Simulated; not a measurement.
**SnO2 (P4_2/mnm): H_i (bond centre, by O), q = −1**

One charge state (−1) of a hydrogen interstitial in SnO2 (P4_2/mnm), run in a cell of 72 host atoms with 1 H put in.

Program: an electronic-structure code. Level of theory: plane-wave PAW DFT, PBEsol; relaxation and single points of a defect supercell at fixed charge in a uniform background. Results are calculated unless marked as measured.

### Step 1. The structure

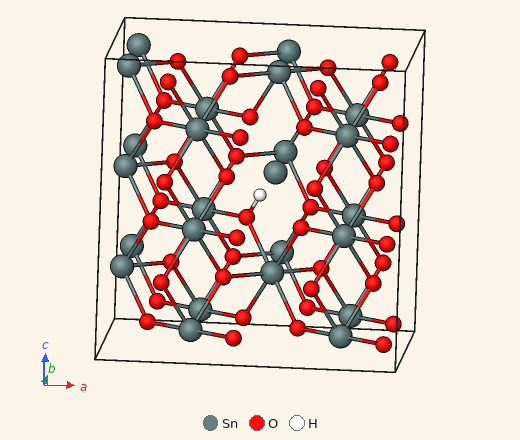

Start, viewed slightly off an axis; tin teal, oxygen red, hydrogen white.

The cell holds 73 atoms: 24 Sn, 48 O and 1 H. Its edges and angles: a = 9.537 Å, b = 9.538 Å, c = 9.634 Å, α = 90.0°, β = 90.0°, γ = 90.0°. It derives from SnO2 (space group P4_2/mnm). Nearest the centre at fractional (0.448, 0.545, 0.583): H73 at 0.00 Å, Sn68 at 1.04 Å, O28 at 1.04 Å, O47 at 2.12 Å, O18 at 2.27 Å, O69 at 2.35 Å, Sn62 at 2.50 Å, O34 at 2.50 Å. The cell carries charge −1.

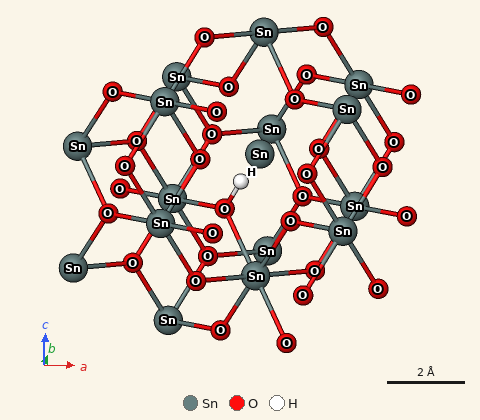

The atoms within 5 Å of the centre.

Structure file:

```xyz
73
Lattice="9.5366 0.0000 0.0000 0.0000 9.5379 0.0000 0.0000 0.0000 9.6341" Properties=species:S:1:pos:R:3 pbc="T T T"
Sn    2.3841    2.3845    1.6057
Sn    0.0000    0.0000    0.0000
O     1.4603    1.4609    0.0000
O     3.8444    0.9235    1.6057
O     0.9239    3.8454    1.6057
O     3.3080    3.3080    0.0000
Sn    2.3841    2.3845    4.8171
Sn    0.0000    0.0000    3.2114
O     1.4603    1.4609    3.2114
O     3.8444    0.9235    4.8171
O     0.9239    3.8454    4.8171
O     3.3080    3.3080    3.2114
Sn    2.3841    2.3845    8.0284
Sn    0.0000    0.0000    6.4228
O     1.4603    1.4609    6.4228
O     3.8444    0.9235    8.0284
O     0.9239    3.8454    8.0284
O     3.3080    3.3080    6.4228
Sn    2.3841    7.1534    1.6057
Sn    0.0000    4.7689    0.0000
O     1.4603    6.2299    0.0000
O     3.8444    5.6925    1.6057
O     0.9239    8.6143    1.6057
O     3.3080    8.0770    0.0000
Sn    2.3841    7.1534    4.8171
Sn    0.0000    4.7689    3.2114
O     1.4603    6.2299    3.2114
O     3.8444    5.6925    4.8171
O     0.9239    8.6143    4.8171
O     3.3080    8.0770    3.2114
Sn    2.3841    7.1534    8.0284
Sn    0.0000    4.7689    6.4228
O     1.4603    6.2299    6.4228
O     3.8444    5.6925    8.0284
O     0.9239    8.6143    8.0284
O     3.3080    8.0770    6.4228
Sn    7.1524    2.3845    1.6057
Sn    4.7683    0.0000    0.0000
O     6.2286    1.4609    0.0000
O     8.6127    0.9235    1.6057
O     5.6921    3.8454    1.6057
O     8.0763    3.3080    0.0000
Sn    7.1524    2.3845    4.8171
Sn    4.7683    0.0000    3.2114
O     6.2286    1.4609    3.2114
O     8.6127    0.9235    4.8171
O     5.6921    3.8454    4.8171
O     8.0763    3.3080    3.2114
Sn    7.1524    2.3845    8.0284
Sn    4.7683    0.0000    6.4228
O     6.2286    1.4609    6.4228
O     8.6127    0.9235    8.0284
O     5.6921    3.8454    8.0284
O     8.0763    3.3080    6.4228
Sn    7.1524    7.1534    1.6057
Sn    4.7683    4.7689    0.0000
O     6.2286    6.2299    0.0000
O     8.6127    5.6925    1.6057
O     5.6921    8.6143    1.6057
O     8.0763    8.0770    0.0000
Sn    7.1524    7.1534    4.8171
Sn    4.7683    4.7689    3.2114
O     6.2286    6.2299    3.2114
O     8.6127    5.6925    4.8171
O     5.6921    8.6143    4.8171
O     8.0763    8.0770    3.2114
Sn    7.1524    7.1534    8.0284
Sn    4.7683    4.7689    6.4228
O     6.2286    6.2299    6.4228
O     8.6127    5.6925    8.0284
O     5.6921    8.6143    8.0284
O     8.0763    8.0770    6.4228
H     4.2720    5.1957    5.6199
```

Screening for the image-charge correction: ε∞ = (4.60, 4.60, 4.91), ε0 = (13.48, 13.48, 10.41), from a response run on this crystal (DFPT, PBEsol) at that run's own cell.

The cell's shortest repeat is 9.5 Å.

### Step 2. Relaxation, PBEsol

Each atom starts 0.05 Å or so off its site in a random direction. Forces are taken at one point at (¼, ¼, ¼). The cell holds 1 electron more than the neutral one, with a uniform background that keeps it neutral on the whole.

Contents of qm1.relax/input.yaml:

```yaml
crystal:
  lattice:
    - [4.76829321, 0.0, 0.0]
    - [0.0, 4.76893569, 0.0]
    - [0.0, 0.0, 3.21137958]
  atoms:
    - { symbol: Sn, position: [0.5, 0.5, 0.5] }
    - { symbol: Sn, position: [0.0, 0.0, 0.0] }
    - { symbol: O, position: [0.3062512, 0.30634092, 0.0] }
    - { symbol: O, position: [0.8062512, 0.19365908, 0.5] }
    - { symbol: O, position: [0.1937488, 0.80634092, 0.5] }
    - { symbol: O, position: [0.6937488, 0.69365908, 0.0] }
  supercell: [2, 2, 3]
  defects:
    - { interstitial: { symbol: H, position: [0.447964, 0.54474, 0.583333] } }
total_charge: -1
basis:
  ecutwfc: 420
  xc_grid: 2
hamiltonian:
  xc: pbesol
  pseudopotentials: { kind: paw, paw: { folder: soft_1 }, xc_functional: pbe }
kpoints:
  mp_grid: { grid: [1, 1, 1], shift: [0.25, 0.25, 0.25] }
scf:
  occupations: { method: fixed }
  max_iter: 80
output:
  forces: true
  charged_corrections: { epsilon: [4.6, 4.6, 4.91], static_epsilon: [13.48, 13.48, 10.41] }
relax:
  f_tol: 0.02
  max_steps: 80
  random_displacement: { amplitude: 0.05, seed: 6057 }
checkpoint:
  write: "../qm1.relax.run"
  compress: false
  write_wavefunctions: true
  write_every: 100000
```

Launch:

```bash
dft run input.yaml --threads 4 --pin off --max-ram 15073MiB --backend cpu --events-out ev --progress --plain --runs-dir out
```

Numbers of over 12 decimals in the logs are rounded to 6 here.

Log:

```text
[... repeated set-up lines and file paths are left out, and long positions are rounded to six places ...]
Engine: dft, aarch64-unknown-linux-gnu
Pseudopotentials: kind: paw
Pseudopotential: Sn, paw, valence charge 14, recommended cutoff 420 eV (normal), soft_1/Sn.paw
Pseudopotential: O, paw, valence charge 6, recommended cutoff 420 eV (normal), soft_1/O.paw
Pseudopotential: H, paw, valence charge 1, recommended cutoff 420 eV (normal), soft_1/H.paw
Functional definition: PBEsol
  exchange = pbesol_x
  correlation = pbesol_c
Crystal: 73 atoms, lattice volume = 876.309 Å³
Basis set: ecut = 420 eV, 17113 PW (Γ), exchange–correlation on 128×128×144 points (8 copies of the dense FFT grid, shifted against one another)
Bands: 386, of which v1, the nominal top of the filled ones, is band 313 counted from 1 (312 counted from 0)
Symmetry: 1 space group operations
k-points: 1
Non-local potential: Sn, projectors of the file, l = 0: 2, l = 1: 2, l = 2: 2, l = 3: 1
Non-local potential: O, projectors of the file, l = 0: 2, l = 1: 2, l = 2: 1
Non-local potential: H, projectors of the file, l = 0: 2, l = 1: 1
PAW form: soft (Blöchl's): semilocal exchange-correlation on the pseudo side does not see the compensation charge
PAW frozen core: Sn, regenerated for the run's functional, and the local potential with it (the file was generated under x = pbe(κ = 0.804, μ = 0.219515), c = pbe(β = 0.066725))
PAW frozen core: O, regenerated for the run's functional, and the local potential with it (the file was generated under x = pbe(κ = 0.804, μ = 0.219515), c = pbe(β = 0.066725))
PAW one-centre angular grid: Sn, 590 points (default); XC on 64 Gauss nodes
PAW one-centre angular grid: O, 110 points (default); XC on 64 Gauss nodes
PAW one-centre angular grid: H, 110 points (default); XC on 64 Gauss nodes
Initial density: superposition of atomic densities (chi_scale 0.1, normalization cell, long waves kept (reshape's long-wave potential 0.08 eV rms))
Initial wavefunctions: pseudopotential atomic-orbital guess
Functional: x = pbesol(κ = 0.804, μ = 0.123457), c = pbesol(β = 0.046)
SCF iter   1: F=—  HF=-169717.748042 eV  |F-HF|=—  |Δ(HF+E_count)|=         —  Δρ=6.77e-2  dr2=2.96e1  ethr=3.10e-3  ⟨swp⟩=5.0  Hψ=1467  notcnv=0  defer=69
preconditioner: auto → Resta (q_TF=auto, 2.580 Å⁻¹)  ε∞=3.5  [insulator: Δε(μ)=1.031 eV  Ē_g=19.889 eV  n_scr=250 (ndim 8)  ℏωp=31.4 eV  f_vac=0.000  ε∞_Penn≈3.5]
SCF iter   2: F=—  HF=-169712.289965 eV  |F-HF|=—  |Δ(HF+E_count)|=    5.46e0  Δρ=3.43e-2  dr2=5.38e0  ethr=3.10e-3  ⟨swp⟩=2.0  Hψ=568  notcnv=0  defer=69
SCF iter   3: F=—  HF=-169711.623260 eV  |F-HF|=—  |Δ(HF+E_count)|=   6.67e-1  Δρ=1.02e-2  dr2=8.75e-1  ethr=8.60e-4  ⟨swp⟩=3.0  Hψ=635  notcnv=0  defer=70
SCF iter   4: F=—  HF=-169711.542192 eV  |F-HF|=—  |Δ(HF+E_count)|=   8.11e-2  Δρ=2.81e-3  dr2=5.77e-2  ethr=1.40e-4  ⟨swp⟩=3.0  Hψ=634  notcnv=0  defer=71
SCF iter   5: F=—  HF=-169711.555654 eV  |F-HF|=—  |Δ(HF+E_count)|=   1.35e-2  Δρ=1.45e-3  dr2=1.69e-2  ethr=9.22e-6  ⟨swp⟩=3.0  Hψ=780  notcnv=0  defer=71
SCF iter   6: F=—  HF=-169711.556754 eV  |F-HF|=—  |Δ(HF+E_count)|=   1.10e-3  Δρ=4.68e-4  dr2=1.54e-3  ethr=2.69e-6  ⟨swp⟩=3.0  Hψ=779  notcnv=0  defer=71
SCF iter   7: F=—  HF=-169711.558824 eV  |F-HF|=—  |Δ(HF+E_count)|=   2.07e-3  Δρ=2.12e-4  dr2=3.30e-4  ethr=2.46e-7  ⟨swp⟩=2.0  Hψ=576  notcnv=0  defer=71
SCF iter   8: F=—  HF=-169711.558812 eV  |F-HF|=—  |Δ(HF+E_count)|=   1.21e-5  Δρ=6.00e-5  dr2=2.74e-5  ethr=5.27e-8  ⟨swp⟩=2.0  Hψ=534  notcnv=0  defer=71
SCF iter   9: F=-169711.558821 eV  HF=-169711.558821 eV  |F-HF|=4.80e-7  |Δ(HF+E_count)|=   8.57e-6  Δρ=1.90e-5  dr2=3.02e-6  ethr=1.60e-9  ⟨swp⟩=5.0  Hψ=1330  notcnv=0
SCF 1 converged in 9 iterations: F = -169711.558821 eV  dr2 = 3.02e-6
  greatest PAW one-centre occupation: 0.997 electrons in one spin orbital (limit 2), on the Sn atom at site 60 (counted from 0), in its partial waves of l = 2
relax step   1: F+E_penalty+E_count = -169711.55882120 eV  Δ(F+E_penalty+E_count) = +0.000e0 eV  max|allowed force component| = 2.607e1 eV/Å  Δτ_max = 0.0000 Å  (9 SCF iters, dr2 threshold 1.00e-5 eV, accepted)
[... the SCF cycles and remarks between the steps are left out from here to the last step ...]
relax step   2: F+E_penalty+E_count = -169718.98776594 eV  Δ(F+E_penalty+E_count) = -7.429e0 eV  max|allowed force component| = 8.007e0 eV/Å  Δτ_max = 0.1952 Å  (7 SCF iters, dr2 threshold 1.00e-4 eV, accepted)
relax step   3: F+E_penalty+E_count = -169720.98207083 eV  Δ(F+E_penalty+E_count) = -1.994e0 eV  max|allowed force component| = 1.894e0 eV/Å  Δτ_max = 0.1905 Å  (6 SCF iters, dr2 threshold 1.00e-4 eV, accepted)
relax step   4: F+E_penalty+E_count = -169721.34224836 eV  Δ(F+E_penalty+E_count) = -3.602e-1 eV  max|allowed force component| = 2.969e0 eV/Å  Δτ_max = 0.1270 Å  (6 SCF iters, dr2 threshold 1.00e-4 eV, accepted)
relax step   5: F+E_penalty+E_count = -169721.63464936 eV  Δ(F+E_penalty+E_count) = -2.924e-1 eV  max|allowed force component| = 9.057e-1 eV/Å  Δτ_max = 0.2000 Å  (5 SCF iters, dr2 threshold 1.00e-4 eV, accepted)
relax step   6: F+E_penalty+E_count = -169721.84512176 eV  Δ(F+E_penalty+E_count) = -2.105e-1 eV  max|allowed force component| = 1.022e0 eV/Å  Δτ_max = 0.2000 Å  (5 SCF iters, dr2 threshold 7.63e-5 eV, accepted)
relax step   7: F+E_penalty+E_count = -169722.07217042 eV  Δ(F+E_penalty+E_count) = -2.270e-1 eV  max|allowed force component| = 1.876e0 eV/Å  Δτ_max = 0.1972 Å  (6 SCF iters, dr2 threshold 9.73e-5 eV, accepted)
relax step   8: F+E_penalty+E_count = -169722.29775352 eV  Δ(F+E_penalty+E_count) = -2.256e-1 eV  max|allowed force component| = 2.334e0 eV/Å  Δτ_max = 0.2000 Å  (6 SCF iters, dr2 threshold 1.00e-4 eV, accepted)
relax step   9: F+E_penalty+E_count = -169722.66688121 eV  Δ(F+E_penalty+E_count) = -3.691e-1 eV  max|allowed force component| = 1.669e0 eV/Å  Δτ_max = 0.2000 Å  (6 SCF iters, dr2 threshold 1.00e-4 eV, accepted)
relax step  10: F+E_penalty+E_count = -169722.94027376 eV  Δ(F+E_penalty+E_count) = -2.734e-1 eV  max|allowed force component| = 8.660e-1 eV/Å  Δτ_max = 0.2000 Å  (6 SCF iters, dr2 threshold 1.00e-4 eV, accepted)
relax step  11: F+E_penalty+E_count = -169723.05028553 eV  Δ(F+E_penalty+E_count) = -1.100e-1 eV  max|allowed force component| = 4.013e-1 eV/Å  Δτ_max = 0.2000 Å  (5 SCF iters, dr2 threshold 1.00e-4 eV, accepted)
relax step  12: F+E_penalty+E_count = -169723.08361504 eV  Δ(F+E_penalty+E_count) = -3.333e-2 eV  max|allowed force component| = 1.838e-1 eV/Å  Δτ_max = 0.1875 Å  (6 SCF iters, dr2 threshold 3.46e-5 eV, accepted)
relax step  13: F+E_penalty+E_count = -169723.09097876 eV  Δ(F+E_penalty+E_count) = -7.364e-3 eV  max|allowed force component| = 7.153e-2 eV/Å  Δτ_max = 0.0749 Å  (6 SCF iters, dr2 threshold 7.08e-6 eV, accepted)
relax step  14: F+E_penalty+E_count = -169723.09195125 eV  Δ(F+E_penalty+E_count) = -9.725e-4 eV  max|allowed force component| = 4.599e-2 eV/Å  Δτ_max = 0.0101 Å  (6 SCF iters, dr2 threshold 7.75e-7 eV, accepted)
SCF iter   1: F=—  HF=-169723.091439 eV  |F-HF|=—  |Δ(HF+E_count)|=         —  Δρ=3.02e-4  dr2=3.07e-4  ethr=5.73e-7  ⟨swp⟩=4.0  Hψ=860  notcnv=0  defer=71
SCF iter   2: F=—  HF=-169723.091367 eV  |F-HF|=—  |Δ(HF+E_count)|=   7.24e-5  Δρ=1.46e-4  dr2=8.09e-5  ethr=4.91e-8  ⟨swp⟩=2.0  Hψ=698  notcnv=0  defer=69
SCF iter   3: F=—  HF=-169723.092412 eV  |F-HF|=—  |Δ(HF+E_count)|=   1.05e-3  Δρ=5.80e-5  dr2=2.33e-5  ethr=1.29e-8  ⟨swp⟩=2.0  Hψ=630  notcnv=0  defer=69
SCF iter   4: F=—  HF=-169723.092409 eV  |F-HF|=—  |Δ(HF+E_count)|=   3.71e-6  Δρ=1.55e-5  dr2=2.38e-6  ethr=3.72e-9  ⟨swp⟩=2.0  Hψ=504  notcnv=0  defer=69
SCF iter   5: F=—  HF=-169723.092408 eV  |F-HF|=—  |Δ(HF+E_count)|=   1.74e-7  Δρ=5.61e-6  dr2=2.68e-7  ethr=3.80e-10  ⟨swp⟩=2.0  Hψ=630  notcnv=0  defer=69
SCF iter   6: F=-169723.092408 eV  HF=-169723.092408 eV  |F-HF|=8.76e-9  |Δ(HF+E_count)|=   1.39e-8  Δρ=2.57e-6  dr2=4.90e-8  ethr=1.60e-11  ⟨swp⟩=5.0  Hψ=1282  notcnv=0
SCF 15 converged in 6 iterations: F = -169723.092408 eV  dr2 = 4.90e-8
relax step  15: F+E_penalty+E_count = -169723.09240845 eV  Δ(F+E_penalty+E_count) = -4.572e-4 eV  max|allowed force component| = 8.241e-3 eV/Å  Δτ_max = 0.0093 Å  (6 SCF iters, accepted)
NSCF: frozen V_eff on 1 k-points
the band table was solved once a step of the walk had ended and its energy, with any forces and stress, was formed, with the checks that follow a solve (1672 applications of the Hamiltonian). They found nothing against the state; [...]
SCF converged after 6 iterations
Free energy (F): -169723.092408 eV
Harris-Foulkes:  -169723.092408 eV  (|F-HF|=8.76e-9)
Internal energy: -169723.092408 eV  (E = F + TS)
E sigma→0 (E₀):  -169723.092408 eV
Fermi energy:    11.199111 eV
--- Per-component energies (eV) ---
  E_band       = -1558.868405
  E_kinetic    = 12227.587208
  E_local      = -38346.175293  (includes V_loc(G=0)·N_el)
  E_nonlocal   = 6076.994542
  E_hartree    = 17385.243643
  E_xc         = -6391.507998
  E_vxc        = -6300.731274  (∫ρ·V_xc dr)
  E_paw        = -110746.112912  (= ΣΔE_a)
  E_vpaw       = -9987.078594  (= ΣTr[D̂ρ^β])
  E_aug_tail   = 0.045718  (compensation charges beyond the density's cutoff)
  E_ewald      = -49937.697286
  E_core_change = 8.529969  (= ΣΔE_core)
  E_smearing   = -0.000000  (= −TS)
  E_closure    = -0.000000  (closes the sum)
  E_deformation_potential = -17.554734  (in the stress; not in F)
  Σ components = -169723.092408   (vs F -169723.092408, Δ=0.00e0)
--- Forces (eV/Å), atoms counted from 1 ---
  atom   1  Sn    -0.00139603     0.00027164    -0.00044326
  atom   2  Sn     0.00232748    -0.00138408     0.00028939
  [... 15 atoms left out ...]
  atom  18  O      0.00300914     0.00012138    -0.00025567
  [... 6 atoms left out ...]
  atom  25  Sn     0.00032110     0.00240811    -0.00343912
  [... 2 atoms left out ...]
  atom  28  O      0.00824078    -0.00162386     0.00600986
  [... 4 atoms left out ...]
  atom  33  O      0.00199860     0.00182137     0.00121242
  atom  34  O     -0.00333907     0.00230773     0.00198641
  [... 12 atoms left out ...]
  atom  47  O     -0.00655132     0.00190108    -0.00094448
  [... 14 atoms left out ...]
  atom  62  Sn     0.00550065    -0.00181776    -0.00644141
  [... 5 atoms left out ...]
  atom  68  Sn    -0.00145309     0.00085788     0.00230595
  atom  69  O      0.00087562     0.00255481    -0.00232223
  [... 3 atoms left out ...]
  atom  73  H     -0.00792758    -0.00688007    -0.00373644
  max |Σ_I F_I| component: 3.16e-5 eV/Å
--- Charged-cell corrections in eV (Makov–Payne, q = -1.000 e, ε = [13.480, 13.480, 10.410]) ---
  F (periodic)     = -169723.092408  (uncorrected; the corrections below are reported, never added to it)
  E_corr1          = +0.171457  (monopole, q²α_M/2ε̄L, of the cell on which ε is isotropic)
  F Makov-Payne    = -169722.920952  (F + E_corr1; no measured alignment; for a localised charge, not one spread in a band: unchecked)
  no potential alignment in this run, which stands beside a crystal: run the host's input off dft write-host-input, and read the two finished runs by dft place-levels (neither reads a slab, a wire or a sheet, whose cell leaves a vacuum)
--- Band table (eV) ---
  k-point 0: bands = ["-11.9200", "-11.7736", "-11.6623", "-11.6452", [... 378 left out ...] "19.9184", "19.9390", "19.9788", "20.0150"]
--- Relaxed structure (15 steps of the walk, 15 accepted, 0 SCFs on fresh bases) ---
  F+E_penalty+E_count = -169723.09240845 eV   max|allowed force component| = 8.241e-3 eV/Å
  atoms:
    - { symbol: Sn, position: [0.251884, 0.250021, 0.167181] }
    - { symbol: Sn, position: [0.004031, -0.002456, 0.000778] }
    [... 15 atoms left out ...]
    - { symbol: O, position: [0.352036, 0.343991, 0.666281] }
    [... 6 atoms left out ...]
    - { symbol: Sn, position: [0.244906, 0.765102, 0.500813] }
    [... 2 atoms left out ...]
    - { symbol: O, position: [0.379338, 0.579992, 0.500823] }
    [... 4 atoms left out ...]
    - { symbol: O, position: [0.152870, 0.658588, 0.665236] }
    - { symbol: O, position: [0.403345, 0.594070, 0.832201] }
    [... 12 atoms left out ...]
    - { symbol: O, position: [0.600581, 0.407279, 0.500778] }
    [... 14 atoms left out ...]
    - { symbol: Sn, position: [0.507480, 0.493419, 0.328536] }
    [... 5 atoms left out ...]
    - { symbol: Sn, position: [0.507542, 0.493291, 0.673050] }
    - { symbol: O, position: [0.648547, 0.654956, 0.665139] }
    [... 3 atoms left out ...]
    - { symbol: H, position: [0.296172, 0.514761, 0.500767] }
```

Elapsed: 3.4 min, on 4 threads of Arm Neoverse V2, shared host; peak memory 2.1 GiB.

Step by step:

| step | energy less that of the first step (eV) | largest force component (eV/Å) |
| --- | --- | --- |
| 1 | 0.0000 | 26.0745 |
| 2 | -7.4289 | 8.0070 |
| 3 | -9.4232 | 1.8939 |
| 4 | -9.7834 | 2.9688 |
| 5 | -10.0758 | 0.9057 |
| 6 | -10.2863 | 1.0223 |
| 7 | -10.5133 | 1.8763 |
| 8 | -10.7389 | 2.3341 |
| 9 | -11.1081 | 1.6687 |
| 10 | -11.3815 | 0.8660 |
| 11 | -11.4915 | 0.4013 |
| 12 | -11.5248 | 0.1838 |
| 13 | -11.5322 | 0.0715 |
| 14 | -11.5331 | 0.0460 |
| 15 | -11.5336 | 0.0082 |

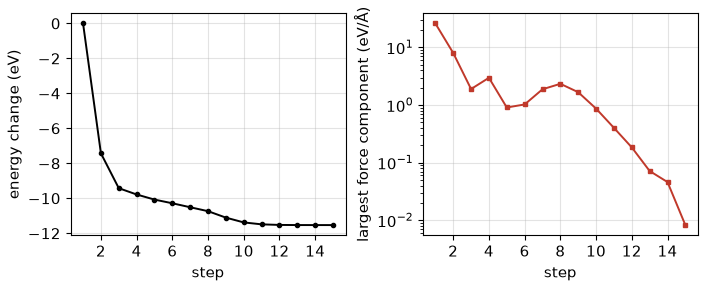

Energy and largest force along the relaxation.

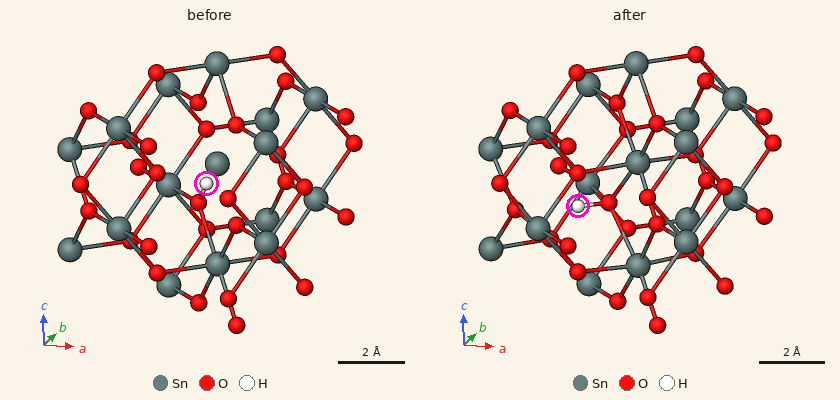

Before and after: the atoms that start within 5 Å of the centre. H73, which moves most, is ringed if it is among them.

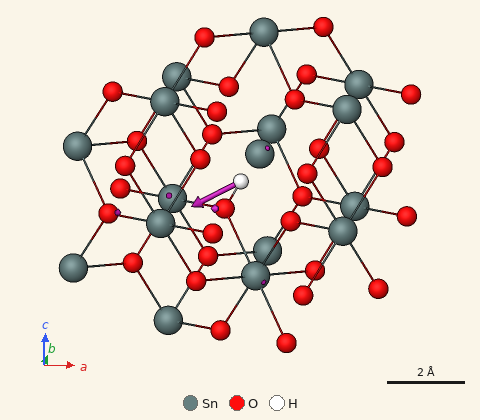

Displacements in the relaxation from the typed sites near the centre, scaled, the mean shift taken out; the longest in the cell stands for 1.67 Å.

The atoms that moved most (Å, from the sites as typed, ahead of the random displacement, the mean shift of all atoms taken out):

| atom | dx | dy | dz | length |
| --- | --- | --- | --- | --- |
| H73 | -1.448 | -0.284 | -0.792 | 1.674 |
| O28 | -0.227 | -0.159 | 0.011 | 0.277 |
| O11 | 0.182 | 0.114 | 0.011 | 0.215 |
| Sn25 | -0.049 | 0.146 | 0.011 | 0.154 |
| Sn68 | 0.072 | -0.062 | 0.065 | 0.115 |
| Sn62 | 0.071 | -0.061 | -0.043 | 0.103 |
| O29 | -0.007 | 0.088 | 0.011 | 0.089 |
| O53 | 0.062 | 0.001 | 0.050 | 0.080 |

The largest force component ends at 0.0082 eV/Å, within the tolerance of 0.02 eV/Å. The energy fell by 11.53 eV, counted from the randomly displaced start.

Neighbours of H73 at the end:

| atom | distance (Å) |
| --- | --- |
| O28 | 1.008 |
| O11 | 1.965 |
| O12 | 2.337 |
| O18 | 2.341 |
| Sn25 | 2.437 |
| O33 | 2.502 |
| O27 | 2.504 |
| Sn62 | 2.618 |
| Sn68 | 2.619 |
| Sn7 | 2.632 |

[end of part 1 of 2]

[Logs are printed without paths, hosts, clocks, repeated set-up lines and the standing remarks that a program may print on its own settings, such as how far it seeks lower states.]

[Hosts, paths, dates, database ids (printed as entryN), source tags and the programs' standing remarks are cut or masked in the printed files.]

[A defect's name tells the site on which it was built; relaxed atoms can leave that site.]

[For some hosts the program warned that the k-mesh of the response run may be too coarse for force constants and the static dielectric constant; such warnings are not shown here.]
